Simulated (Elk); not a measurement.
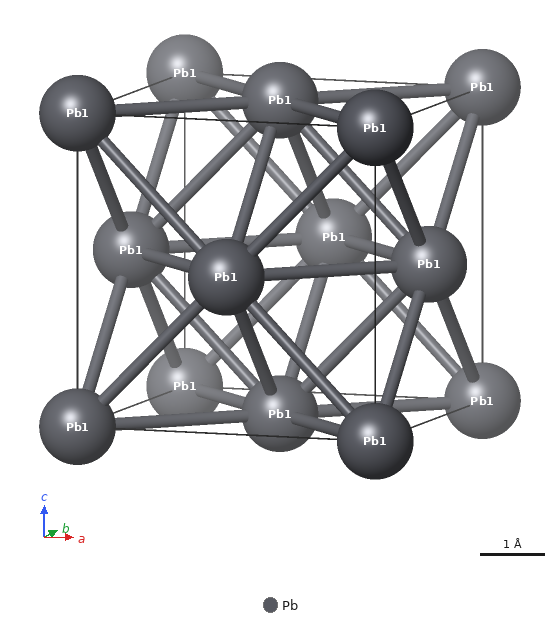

The structure (ball-and-stick view of the cell 4 times as large as that of the calculation, set on its symmetry axes, seen slightly off an axis; atoms are numbered from 1 in the order of the input). Near neighbours in the crystal (not all of them lie inside the picture): Pb has 12 Pb at 3.50 Å.

# Single-point calculation, with input and output: Pb

System: Pb (1 atom in the cell).
Method: DFT, LDA (Perdew-Wang), all-electron APW+lo, Dirac cores, scalar-relativistic bands; ground state, no spin polarisation (Elk 11.2.3 (patched build)).

The structure derives from an entry of the Crystallography Open Database.

## Input (elk.in)
```
tasks
  0

xctype
  3

rgkmax
  7.5

gmaxvr
  14.0

lmaxapw
  9

lmaxo
  7

lmaxi
  2

nrmtscf
  1.5

lradstp
  4

nempty
  5

epspot
  1e-06

epsengy
  0.0001

maxscl
  150

swidth
  0.001

sppath
  './'

avec
  0.00000000000 4.67710995297 4.67710995297
  4.67710995297 0.00000000000 4.67710995297
  4.67710995297 4.67710995297 0.00000000000

atoms
  1
  'Pb.in'
  1
  0.000000000000 0.000000000000 0.000000000000   0.000 0.000 0.000

ngridk
  10 10 10
```

Machine: 1 thread of Arm Neoverse N1, 90 GiB of memory available, shared host.

Command:
```bash
OMP_NUM_THREADS=1 elk
```

## Standard output
```
┌─────────────────────────────────┐
│ Elk code version 11.2.3 started │
└─────────────────────────────────┘

┌──────────────────┐
│ Current task : 0 │
└──────────────────┘

Warning(gndstate): core states of species 1 leak from the muffin-tin :   0.1194484513E-02

┌──────────────────┐
│ Elk code stopped │
└──────────────────┘
```

## INFO.OUT (set-up, first and last loops)
```
┌─────────────────────────┐
│ Elk code version 11.2.3 │
└─────────────────────────┘

All units are atomic (Hartree, Bohr, etc.)

┌─────────────────────────────────────────────────┐
│ Ground-state run starting from atomic densities │
└─────────────────────────────────────────────────┘

Lattice vectors :
   0.000000000       4.677109953       4.677109953
   4.677109953       0.000000000       4.677109953
   4.677109953       4.677109953       0.000000000

Reciprocal lattice vectors :
 -0.6716952745      0.6716952745      0.6716952745
  0.6716952745     -0.6716952745      0.6716952745
  0.6716952745      0.6716952745     -0.6716952745

Unit cell volume      :    204.6269047
Brillouin zone volume :    1.212207231

Muffin-tin inner radius fraction :   0.1000000000E-01

Nuclei treated as point charges

Species : 1 (Pb)
 parameters loaded from : Pb.in
 name : lead
 nuclear charge    :   -82.00000000
 electronic charge :    82.00000000
 atomic mass :    377702.4943
 muffin-tin radius :    2.800000000
 number of radial points in muffin-tin :   1049
 inner part over the whole radius :   0.9991470427E-02
 number on inner part of muffin-tin    :    761
 approximate nuclear radius :   0.1047603524E-03
 number of mesh points to nuclear radius :    412
 atomic positions (lattice), magnetic fields (Cartesian) :
  1 :   0.00000000  0.00000000  0.00000000    0.00000000  0.00000000  0.00000000

Total number of atoms per unit cell :    1
Total muffin-tin volume :    91.95232258
 ratio of muffin-tin to unit cell volume :   0.4493657504

Spin treatment :
 spin-unpolarised

Number of Bravais lattice symmetries :   48
Number of crystal symmetries         :   48
Crystal has inversion symmetry
Real symmetric eigensolver will be used

k-point grid :     10    10    10
k-point offset :    0.000000000       0.000000000       0.000000000
k-point set is reduced with full crystal symmetry group
Total number of k-points :       47

Muffin-tin radius times maximum |G+k| :    7.500000000
 using average radius
Maximum |G+k| for APW functions       :    2.678571429
Maximum (1/2)|G+k|²                   :    3.587372449
Maximum |G| for potential and density :    14.00000000
Constant for pseudocharge density :   10
 order of it for each species :   17
 order of it for pair densities of each species (exact exchange by exxq0 0: 18) :   11
Radial integration step length :    4

G-vector grid sizes :     30    30    30
Number of G-vectors :     9409

Maximum angular momentum used for
 APW functions            :    9
 outer part of muffin-tin :    7
 inner part of muffin-tin :    2

Total nuclear charge    :   -82.00000000
Total core charge       :    68.00000000
Total valence charge    :    14.00000000
Total excess charge     :    0.000000000
Total electronic charge :    82.00000000

Effective Wigner radius, rₛ :   0.8414340667

Number of empty states         :      5
Total number of valence states :     13
Total number of core states    :     68

Third-order local-orbitals added for an l without core states : T
Total number of local-orbitals :     15

Exchange-correlation functional :      3     0     0
 Perdew-Wang/Ceperley-Alder, Phys. Rev. B 45, 13244 (1992)
 gradient requirement :    0
 local density approximation (LDA)

Smearing type :    3
 Fermi-Dirac
Smearing width :   0.1000000000E-02
Effective electronic temperature (K) :    315.7750248

Mixing type :    3
 Broyden mixing, J. Phys. A: Math. Gen. 17, L317 (1984)

Kohn-Sham potential initialised from atomic data

┌──────────────────────────────┐
│ Self-consistent loop started │
└──────────────────────────────┘

┌─────────────────┐
│ Loop number : 1 │
└─────────────────┘

Energies :
 Fermi                       :     0.10044489155509
 sum of occupied eigenvalues :     -12946.014827096
 electron kinetic            :      24347.839401906
 core electron kinetic       :      24218.658638184
 Coulomb                     :     -44886.576310924
 Coulomb potential           :     -36785.719694333
 nuclear-nuclear             :     -1647.8451915942
 electron-nuclear            :     -49719.894141632
 Hartree                     :      6481.1630223031
 Madelung                    :     -26493.716463757
 xc potential                :     -508.13453466976
 exchange                    :     -370.28998410348
 correlation                 :     -8.6215644115417
 electron entropic           :    -0.80596842433971E-04
 total energy                :     -20917.648538129

Charges :
 core                        :    68.00000000
 valence                     :    14.00000000
 interstitial                :    1.685612362
 muffin-tins (core leakage)
  species : 1 (Pb)
   atom 1                    :    80.31438764     (  0.1246167353E-02)
 total in muffin-tins        :    80.31438764
 total calculated charge     :    81.99871051
 total charge                :    82.00000000
 error                       :   0.1289490184E-02

[... loops left out ...]

┌──────────────────┐
│ Loop number : 15 │
└──────────────────┘

Energies :
 Fermi                       :     0.22085546688051
 sum of occupied eigenvalues :     -12938.034612742
 electron kinetic            :      24349.765448159
 core electron kinetic       :      24219.497870019
 Coulomb                     :     -44888.187489927
 Coulomb potential           :     -36784.616573903
 nuclear-nuclear             :     -1647.8451915942
 electron-nuclear            :     -49724.231932371
 Hartree                     :      6483.8896340380
 Madelung                    :     -26495.879202976
 xc potential                :     -503.18348699807
 exchange                    :     -370.35756120650
 correlation                 :     -8.6232266800835
 electron entropic           :    -0.87891534313068E-04
 total energy                :     -20917.402917546

Charges :
 core                        :    68.00000000
 valence                     :    14.00000000
 interstitial                :    1.663717420
 muffin-tins (core leakage)
  species : 1 (Pb)
   atom 1                    :    80.33628258     (  0.1194484513E-02)
 total in muffin-tins        :    80.33628258
 total calculated charge     :    81.99876247
 total charge                :    82.00000000
 error                       :   0.1237533585E-02

┌──────────────────────────────┐
│ Self-consistent loop stopped │
└──────────────────────────────┘

Warning : core states of species 1 leak from the muffin-tin :   0.1194484513E-02

Wrote STATE.OUT
```

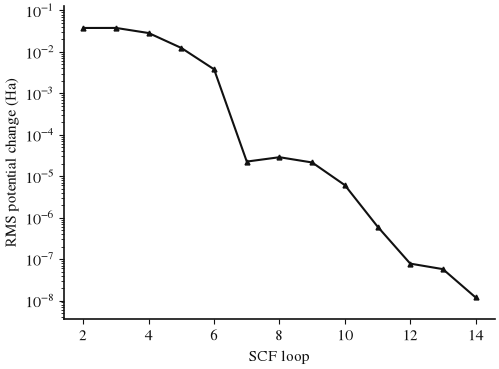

Convergence of the self-consistent field: RMS potential change against the SCF loop. The residual falls almost steadily, with no more than small rises.

## Summary

```json
{"quantity": "outcome", "value": "converged"}
{"quantity": "space group (tolerance 0.01 Å)", "value": "Fm-3m (225)"}
{"quantity": "total energy", "value": "−20917.402918 hartree"}
{"quantity": "Fermi energy", "value": "0.220855 hartree"}
{"quantity": "wall time", "value": "9.1 s"}
{"quantity": "peak memory", "value": "0.05 GiB"}
```

## Remarks

Warnings of the run: core states of species 1 leak from the muffin-tin. Spin–orbit coupling is left out, which matters for Pb.
